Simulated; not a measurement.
# Angle-resolved view of the (100) face of fcc Al (6-atom slab), part 2 of 3

Aim: the bands that angle-resolved photoemission would see on the (100) face of fcc Al (6-atom slab), and the vacuum level.

From the literature, measured:
- Work function, clean Al(100): 4.41 eV (quoted literature experimental value). Quoted in “Microstructure, Corrosion and Mechanical Properties of TiC Particles/Al-5Mg Composite Fillers for Tungsten Arc Welding of 5083 Aluminum Alloy”, 2019, pmc:6766326.
- Band energy, surface-state band bottom at Gamma-bar, energy below Fermi level: 2.76 eV (angle-resolved UPS (He I); sputtered and annealed clean single-crystal surface; Band bottom from a parabolic fit to the photoemission dispersion; Table II credits the experimental values to ref. 10). Quoted in “Theoretical analysis of the electronic structure of the stable and metastable c(2x2) phases of Na on Al(001): Comparison with angle-resolved ultra-violet photoemission spectra”, 1998, arxiv:cond-mat/9808012.

DFT, PBEsol, plane-wave PAW, scalar-relativistic; PAW set soft_1.

So far, work function, upper face (eV): step 2 (relaxation) 4.32.

### Step 3. Bands by layer

The main run: bands along the zone's path, each state's share in the top and middle regions, the DOS and the planar potential.

input.yaml

```yaml
crystal:
  lattice:
    - [2.8635066922, 0.0, 0.0]
    - [-2.8635066922, 2.8635066922, 0.0]
    - [0.0, 0.0, 26.124025]
  atoms:
    - { symbol: Al, position: [1.0, 1.0, 0.692516923] }
    - { symbol: Al, position: [1.0, 0.5, 0.6149703904] }
    - { symbol: Al, position: [1.0, 1.0, 0.538753695] }
    - { symbol: Al, position: [1.0, 0.5, 0.461246305] }
    - { symbol: Al, position: [1.0, 1.0, 0.3850296096] }
    - { symbol: Al, position: [1.0, 0.5, 0.307483077] }
kpoints:
  mp_grid: { grid: [18, 18, 1] }
scf:
  occupations: { method: fermi_dirac, width: 0.05 }
  n_extra_bands: 8
hamiltonian:
  xc: pbesol
  pseudopotentials: { kind: paw, paw: { folder: soft_1 }, xc_functional: pbe }
output:
  forces: true
  write_potential: true
  volumetric_format: []
  dos:
    projected: true
    de: 0.05
    e_range: [-30, 12]
    method: { smearing: { sigma: 0.15, scheme: gaussian } }
  eigenstates:
    kpoints:
      - [0.5, 0.0, 0.0]
      - [0.45833333, 0.0, 0.0]
      - [0.41666667, 0.0, 0.0]
      - [0.375, 0.0, 0.0]
      - [0.33333333, 0.0, 0.0]
      - [0.29166667, 0.0, 0.0]
      # [... 29 more points ...]
      - [0.05555556, 0.05555556, 0.0]
      - [0.02777778, 0.02777778, 0.0]
    e_range: [-8.0, 4.0]
    unfold:
      supercell_matrix: [[1, 0, 0], [0, 1, 0], [0, 0, 1]]
      layers:
        axis: 3
        edges: [0.154368, 0.423138, 0.423238, 0.576761, 0.576861, 0.845632]
```

Launch:

```bash
$ dft run input.yaml --threads 8 --pin off --max-ram 22528MiB --backend cpu --events-out ev --progress --plain --runs-dir out
```

Numbers of over 12 decimals in the logs are rounded to 6 here.

What it wrote:

```text
[...]
Crystal: 6 atoms, lattice volume = 214.208 Å³
Basis set: ecut = 420 eV, 4187 PW (Γ), exchange–correlation on 40×60×360 points (8 copies of the dense FFT grid, shifted against one another)
Bands: 17, of which v1, the nominal top of the filled ones, is band 9 counted from 1 (8 counted from 0)
Symmetry: 16 space group operations
[...]
k-points: 55 of 324
[...]
SCF iter   1: F=—  HF=-3147.061919 eV  |F-HF|=—  |Δ(HF+E_count)|=         —  Δρ=1.87e-2  dr2=8.63e0  ethr=3.10e-3  ⟨swp⟩=9.1  Hψ=7276  notcnv=0  defer=14
[...]
SCF iter   7: F=-3146.173795 eV  HF=-3146.173795 eV  |F-HF|=1.49e-8  |Δ(HF+E_count)|=   5.74e-7  Δρ=3.47e-6  dr2=7.62e-8  ethr=5.56e-10  ⟨swp⟩=20.1  Hψ=9094  notcnv=0
SCF 1 converged in 7 iterations: F = -3146.173795 eV  dr2 = 7.62e-8
[...]
NSCF: frozen V_eff on 37 k-points
WARN: The output density's exchange-correlation potential varies sharply where the density is thin. Do not read a vacuum level from v_tot or v_xc, or from such a field of the output density. On a cell that repeats whose density bears no net charge and no dipole along the vacuum's axis use v_es (v_loc + v_h of the components); under efield.dipole_correction with no amplitude use v_es + v_field, which holds any externa [...]
SCF converged after 7 iterations
Free energy (F): -3146.173795 eV
[...]
Internal energy: -3146.154330 eV  (E = F + TS)
E sigma→0 (E₀):  -3146.164062 eV
Entropy (-TS):   -0.019465 eV (-3.244 meV/atom)
Fermi energy:    1.362504 eV
[...]
--- Forces (eV/Å), atoms counted from 1 ---
  atom   1  Al    -0.00000000     0.00000000    -0.01656256
  atom   2  Al    -0.00000000     0.00000000     0.02223200
  atom   3  Al    -0.00000000     0.00000000    -0.11081035
  atom   4  Al     0.00000000     0.00000000     0.11081035
  atom   5  Al     0.00000000     0.00000000    -0.02223200
  atom   6  Al     0.00000000     0.00000000     0.01656256
  max |Σ_I F_I| component: 0.00e0 eV/Å
--- Band table (eV; the first three rows and the last of 55) ---
  k-point 0: bands = [... 5 lower, -2.3056, -0.7708, 2.0581, 4.0758, 5.3351, 5.6883, 6.7586, 6.9582, ... 4 higher]
  k-point 1: bands = [... 5 lower, -2.2519, -0.7193, 2.1089, 4.1259, 5.3822, 5.4964, 5.7375, 6.0996, ... 4 higher]
  k-point 2: bands = [... 5 lower, -2.0909, -0.5652, 2.2550, 3.9743, 4.2242, 4.6276, 5.5340, 5.6404, ... 4 higher]
  k-point 54: bands = [... 5 lower, -0.0763, 0.2913, 0.2913, 0.5577, 0.5577, 1.6121, 1.6121, 1.7451, ... 4 higher]
```

Elapsed: 2.8 s, on 8 threads of Arm Neoverse V2, shared host; peak memory 0.72 GiB.

In the SCF lines HF is the Harris–Foulkes energy and dr2 the Hartree energy of the density residual, in eV; the loop may stop once dr2 is under the threshold and the program's other checks hold. Hψ counts applications of the Hamiltonian.

This step gave:

```
free energy                                    : -3146.1738 eV
energy at zero smearing                        : -3146.1641 eV
smearing term TS                               : 0.01946 eV
Fermi energy                                   : 1.363 eV
zero of energy                                 : Fermi level
share of occupied states in no projected shell : 0.0145 of the occupied states in the window
DOS at the Fermi level                         : 2.432 states/eV/cell
work function, upper face                      : 4.326 eV
work function, lower face                      : 4.326 eV
```

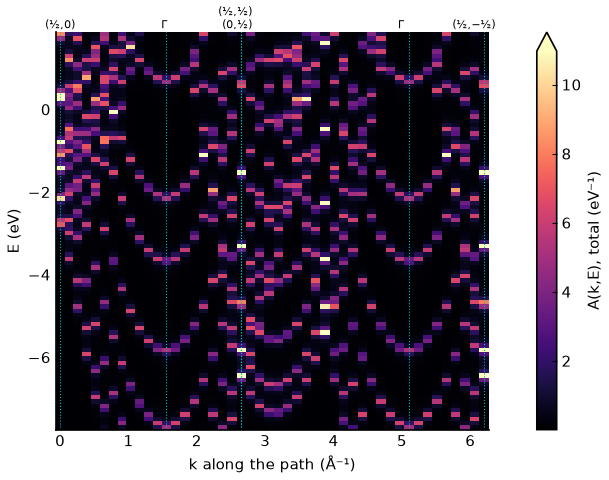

A(k,E), total over k along the path and E. Zero: Fermi level.

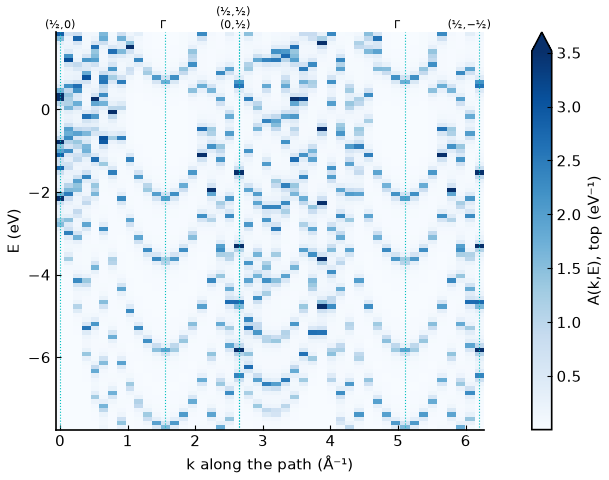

A(k,E), top over k along the path and E. Zero: Fermi level.

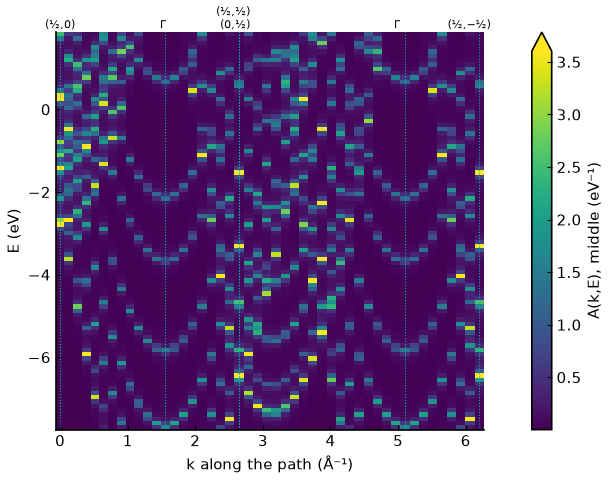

A(k,E), middle over k along the path and E. Zero: Fermi level.

Peaks of A(k,E) at the labelled points: for each region the eleven nearest the zero at most, each over 6 % of that point's highest, and the highest may be left out; weight and spread sum the levels within three half widths or 0.3 eV, so near peaks share levels. Peaks of the spectral function, the first 40 of 93 rows:

```csv
point,weight on,E (eV),A (1/eV),weight near the peak,rms spread of levels (eV)
"(½,0)",total,-2.74,12.86,2,0
"(½,0)",total,-2.14,12.5,2,0
"(½,0)",total,-1.44,13.14,2,0
"(½,0)",total,-1.08,13.08,4,0.133
"(½,0)",total,-0.8,13.19,4,0.133
"(½,0)",total,0.26,14.1,4,0.067
"(½,0)",total,0.38,14.4,4,0.067
"(½,0)",total,1.78,12.78,2,0
"(½,0)",top,-2.74,2.77,0.428,0
"(½,0)",top,-2.14,5.127,0.826,0
"(½,0)",top,-1.44,2.949,0.44,0
"(½,0)",top,-1.08,4.394,1.445,0.133
"(½,0)",top,-0.8,5.056,1.445,0.133
"(½,0)",top,0.26,4.706,1.38,0.066
"(½,0)",top,0.38,5.132,1.38,0.066
"(½,0)",top,1.78,4.441,0.695,0
"(½,0)",middle,-2.74,7.308,1.143,0
"(½,0)",middle,-2.14,2.236,0.347,0
"(½,0)",middle,-1.44,7.236,1.118,0
"(½,0)",middle,-1.08,4.292,1.109,0.131
"(½,0)",middle,-0.8,3.072,1.109,0.131
"(½,0)",middle,0.26,4.677,1.24,0.066
"(½,0)",middle,0.38,4.136,1.24,0.066
"(½,0)",middle,1.78,3.886,0.608,0
Γ,total,-7.68,6.185,1,0
Γ,total,-5.84,6.376,1,0
Γ,total,-3.66,6.215,1,0
Γ,total,-2.14,6.264,1,0
Γ,total,0.7,6.326,1,0
Γ,top,-7.68,2.055,0.332,0
Γ,top,-5.84,2.319,0.364,0
Γ,top,-3.66,2.389,0.384,0
Γ,top,-2.14,2.396,0.383,0
Γ,top,0.7,2.327,0.368,0
Γ,middle,-7.68,2.069,0.335,0
Γ,middle,-5.84,1.735,0.272,0
Γ,middle,-3.66,1.437,0.231,0
Γ,middle,-2.14,1.466,0.234,0
Γ,middle,0.7,1.65,0.261,0
"(0,½)",total,-6.46,12.67,2,0
```

The DOS has structure finer than the step of the table below, so its rows give means over 0.5 eV, whole bins alone (the curve runs from -12.7 to 1.57 eV). Peaks (eV: height): total -6.33: 1.88, -5.53: 2.23, -3.12: 2.64, -2.42: 2.89, -1.32: 2.87, 0.38: 2.90, 1.07: 3.30; Al 3p -5.53: 1.46, -3.12: 1.74, -2.33: 1.93, -1.23: 1.99, -0.23: 1.91, 0.47: 2.00, 1.07: 2.18; Al 3s -5.53: 0.756, -4.83: 0.670, -3.12: 0.865, -2.42: 0.932, -1.32: 0.820, 0.17: 0.813, 1.07: 0.881.

Table of DOS by E, zero at the Fermi level; means over each step; values in states/eV/cell:

```csv
E (eV),total,Al 3p,Al 3s
-11.5,3.9e-5,5.4e-6,3.3e-5
-11.0,0.107,0.0229,0.0845
-10.5,0.377,0.140,0.236
-10.0,0.663,0.325,0.337
-9.5,0.720,0.412,0.308
-9.0,0.950,0.574,0.374
-8.5,1.00,0.631,0.370
-8.0,1.11,0.720,0.386
-7.5,1.41,0.916,0.491
-7.0,1.40,0.917,0.476
-6.5,1.50,0.986,0.504
-6.0,1.38,0.911,0.459
-5.5,1.95,1.28,0.663
-5.0,1.74,1.15,0.579
-4.5,1.85,1.21,0.622
-4.0,1.84,1.24,0.585
-3.5,2.11,1.35,0.726
-3.0,2.32,1.55,0.732
-2.5,2.40,1.60,0.749
-2.0,2.32,1.67,0.603
-1.5,2.49,1.74,0.691
-1.0,2.70,1.86,0.755
-0.5,2.38,1.70,0.599
0.0,2.56,1.74,0.699
0.5,2.68,1.84,0.700
1.0,2.95,1.93,0.803
```

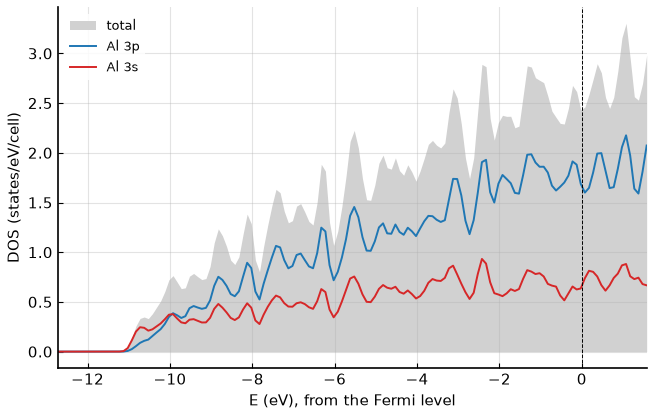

DOS, plotted against E.

This run's widths, added to any smearing of the DOS itself: Gaussian 0.3 eV, Lorentzian 0.1 eV plus 0.05 an eV of depth. The intensity by binding energy, zero at the Fermi level; values in % of the maximum within 13 eV:

```csv
binding energy (eV),21.2 eV,150 eV,600 eV,1486.7 eV,5414.7 eV
-1,2.16,2.12,2.20,2.22,2.24
0,46.8,46.9,46.1,45.4,44.8
1,97.9,98.4,97.4,97.4,97.5
2,87.3,87.2,86.8,85.5,83.9
3,85.1,81.2,88.6,91.6,93.4
4,68.8,64.0,72.7,76.3,78.4
5,65.5,60.3,69.9,73.7,75.9
6,54.5,49.5,58.5,62.2,64.4
7,49.7,44.6,53.8,57.7,60.2
8,39.0,34.1,42.9,47.0,49.8
9,31.5,26.6,35.7,40.4,43.8
10,21.2,16.8,25.4,30.5,34.7
11,7.21,5.46,9.03,11.5,13.5
12,-,1.54,2.21,2.63,2.97
```

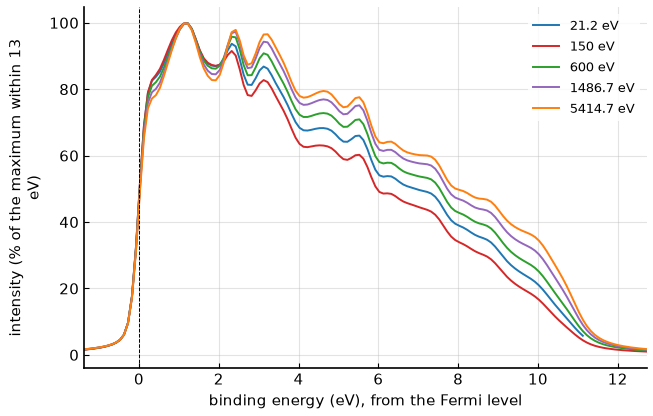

Intensity, plotted against binding energy.

Maxima picked by a test of local sharpness, so broad peaks and shoulders can be missing; peaks within 0.45 eV of a curve's cut are left out. Valence peaks, by row:

```csv
photon energy (eV),binding energy (eV),height (% of the maximum within 13 eV),main shell,its share (%)
21.2,5.5,66.16,Al 3s,57.52
21.2,4.6,68.31,Al 3s,56.01
21.2,3.15,86.89,Al 3s,54.24
21.2,2.35,93.9,Al 3s,51.81
21.2,1.2,100,Al 3p,53.59
150,5.5,60.35,Al 3s,51.55
150,4.55,63.09,Al 3p,51.18
150,3.15,82.8,Al 3p,53.49
150,2.35,91.56,Al 3p,55.91
150,1.2,100,Al 3p,62.8
600,5.5,71.05,Al 3s,69.56
600,4.65,72.81,Al 3s,68.72
600,3.15,90.94,Al 3s,67.34
600,2.35,96.22,Al 3s,65.14
600,1.2,100,Al 3s,60.94
1487,6.3,61.83,Al 3s,82.23
1487,5.5,75.29,Al 3s,82.66
1487,4.65,76.94,Al 3s,82.36
1487,3.15,94.52,Al 3s,81.66
1487,2.4,97.68,Al 3s,80.38
1487,1.2,100,Al 3s,77.9
5415,6.3,64.28,Al 3s,93.76
5415,5.5,77.73,Al 3s,93.86
5415,4.65,79.48,Al 3s,93.8
5415,3.2,96.79,Al 3s,93.67
5415,2.4,98.23,Al 3s,93.04
5415,1.15,100,Al 3s,92.23
```

The planar mean, electrostatic potential oscillates, so the rows of the table below give means over windows of 1.02 Å about each position, cut where the curve ends. Its maxima inside the range that stand out by 2 % of the span (Å: eV): 8.0: -4.31, 9.0: -2.03, 10.0: -4.47, 11.0: -2.23, 12.0: -4.43, 13.1: -1.91, 14.1: -4.43, 15.1: -2.23, 16.1: -4.47, 17.1: -2.03, 18.1: -4.31. Its minima: 7.7: -4.85, 8.4: -5.06, 9.7: -5.12, 10.4: -5.18, 11.6: -5.11, 12.5: -5.07, 13.6: -5.07, 14.5: -5.11, 15.7: -5.18, 16.4: -5.12, 17.7: -5.06, 18.4: -4.85.

From the Fermi level. Table of planar mean, electrostatic potential by z; means over each step:

```csv
z (Å),"planar mean, electrostatic potential (eV)"
0.51,4.33
1.53,4.33
2.55,4.33
3.57,4.33
4.59,4.32
5.61,4.18
6.63,2.49
7.65,-3.84
8.67,-3.76
9.69,-4.41
10.71,-3.89
11.73,-4.52
12.75,-3.63
13.77,-4.50
14.79,-3.78
15.81,-4.65
16.83,-3.57
17.85,-4.53
18.87,-1.65
19.89,3.62
20.91,4.28
21.93,4.32
22.95,4.33
23.97,4.33
24.99,4.33
```

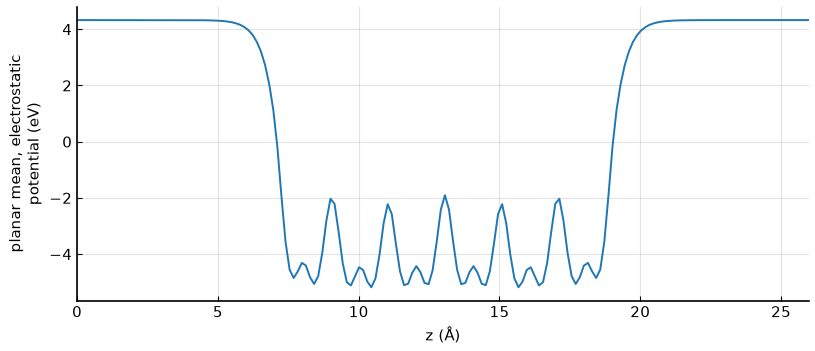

Planar mean, electrostatic potential against z.

The intensity has structure finer than the step of the table below, so its rows give means over 1 eV, whole bins alone (the curve runs from -12.7 to 1.38 eV). Peaks (eV: height): Al K-beta -1.2: 99.9; Al K-beta, E along x -2.3: 96.1; Al K-beta, E along y -2.3: 96.1; Al K-beta, E along z -0.9: 112; Al L2,3 -3.2: 96.8, -2.4: 98.3, -1.1: 99.8.

Shapes are the site's partial DOS without matrix elements, which overweights lines from ligand s bands. The intensity by emission energy less the core level's binding energy, zero at the Fermi level; means over each step; values in % of the unpolarised maximum:

```csv
emission energy less the core level's binding energy (eV),Al K-beta,"Al K-beta, E along x","Al K-beta, E along y","Al K-beta, E along z","Al L2,3"
-12,2.76,2.81,2.81,2.66,2.71
-11,6.88,6.97,6.97,6.69,14.4
-10,17.8,18.2,18.2,16.9,34.7
-9,30.4,31.1,31.1,29.1,43.7
-8,41.3,42.4,42.4,38.9,50.2
-7,51.2,52.4,52.4,48.7,59.7
-6,58.8,61.0,61.0,54.3,66.6
-5,66.8,69.3,69.3,61.9,75.9
-4,73.0,77.9,77.9,63.0,79.5
-3,83.9,89.2,89.2,73.4,90.9
-2,93.8,92.7,92.7,95.9,85.6
-1,96.7,89.3,89.3,111,92.0
0,53.0,47.9,47.9,57.5,41.0
```

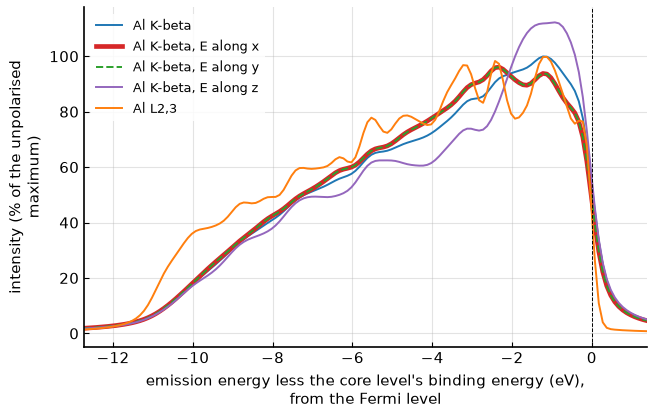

Intensity against emission energy less the core level's binding energy.

The spectra weight each projected shell by its atomic cross section (Dirac–Hartree–Slater) and angular factor, for unpolarised light with the analyser at 54.7° from the beam. Broadening, on top of any smearing of the DOS itself: a Gaussian of 0.3 eV and a Lorentzian of 0.1 eV plus 0.05 times the binding energy (full widths), Fermi edge at 300 K. Each atom is damped by exp[−depth/(λ cos θ)], θ = 75° from the normal, λ from the universal curve. Curves are cut 10 eV under the photon energy, above any shell that the free atom's threshold puts out of reach, or at the lower edge of the window: 11.2 eV at 21.2 eV, 12.8 eV at 150 eV, 12.8 eV at 600 eV, 12.8 eV at 1486.7 eV and 12.8 eV at 5414.7 eV. Dipole terms alone, which is rough above 3 keV; no background, satellites or final-state effects.

Share of each shell in the spectrum's area (%), by photon energy:

```csv
shell,21.2 eV,150 eV,600 eV,1486.7 eV,5414.7 eV
Al 3s,53.2,45.1,66.6,81.3,93.5
Al 3p,46.8,54.9,33.4,18.7,6.5
```

Cross sections used, in Mb an electron:

```csv
shell,21.2 eV,150 eV,600 eV,1486.7 eV,5414.7 eV
Al 3s,0.15,0.028,0.0025,3.5e-4,1.3e-5
Al 3p,0.070,0.018,6.3e-4,4.0e-5,4.4e-7
```

Regions along c: top from 15.1 to 22.1 Å, middle from 11.1 to 15.1 Å.

States with weight above 0.08 nearest the zero at (½,0) of the zone, within the window kept, -8.0 to 1.9 eV (levels that the program groups as degenerate share a row):

```csv
E (eV),"weight, total","weight, top","weight, middle"
-2.74,2.00,0.43,1.14
-2.13,2.00,0.83,0.35
-1.44,2.00,0.44,1.12
-1.07,2.00,0.67,0.65
-0.81,2.00,0.77,0.45
0.25,2.00,0.66,0.68
0.38,2.00,0.72,0.56
1.78,2.00,0.69,0.61
```

States with weight above 0.08 nearest the zero at Γ of the zone, within the window kept, -8.0 to 1.9 eV (levels that the program groups as degenerate share a row):

```csv
E (eV),"weight, total","weight, top","weight, middle"
-7.67,1.00,0.33,0.34
-5.84,1.00,0.36,0.27
-3.67,1.00,0.38,0.23
-2.13,1.00,0.38,0.23
0.70,1.00,0.37,0.26
```

States with weight above 0.08 nearest the zero at (0,½) of the zone, within the window kept, -8.0 to 1.9 eV (levels that the program groups as degenerate share a row):

```csv
E (eV),"weight, total","weight, top","weight, middle"
-6.47,2.00,0.43,1.14
-5.82,2.00,0.82,0.36
-4.71,2.00,0.68,0.65
-3.33,2.00,0.67,0.66
-1.53,2.00,0.72,0.57
0.61,2.00,0.77,0.45
```

States with weight above 0.08 nearest the zero at (½,½) of the zone, within the window kept, -8.0 to 1.9 eV (levels that the program groups as degenerate share a row):

```csv
E (eV),"weight, total","weight, top","weight, middle"
-6.47,2.00,0.43,1.14
-5.82,2.00,0.82,0.36
-4.71,2.00,0.68,0.65
-3.33,2.00,0.67,0.66
-1.53,2.00,0.72,0.57
0.61,2.00,0.77,0.45
```

The largest force component on a free atom is 0.022 eV/Å, so the atoms are at rest for these settings too. At the Fermi level the DOS is 2.43 states/eV a cell, and on the broadened curves Al 3p holds 68 % of the total there.

(Part 2 of 3 ends here.)

[Logs are printed without paths, hosts, clocks, repeated set-up lines and the standing remarks that a program may print on its own settings, such as how far it seeks lower states.]

[Hosts, paths, dates, database ids (printed as entryN), source tags and the programs' standing remarks are cut or masked in the printed files.]

[Maps of the electrostatic potential energy from the program leave out the sawtooth potential of an applied field or a dipole correction, so their vacuum need not be flat; work functions include it.]
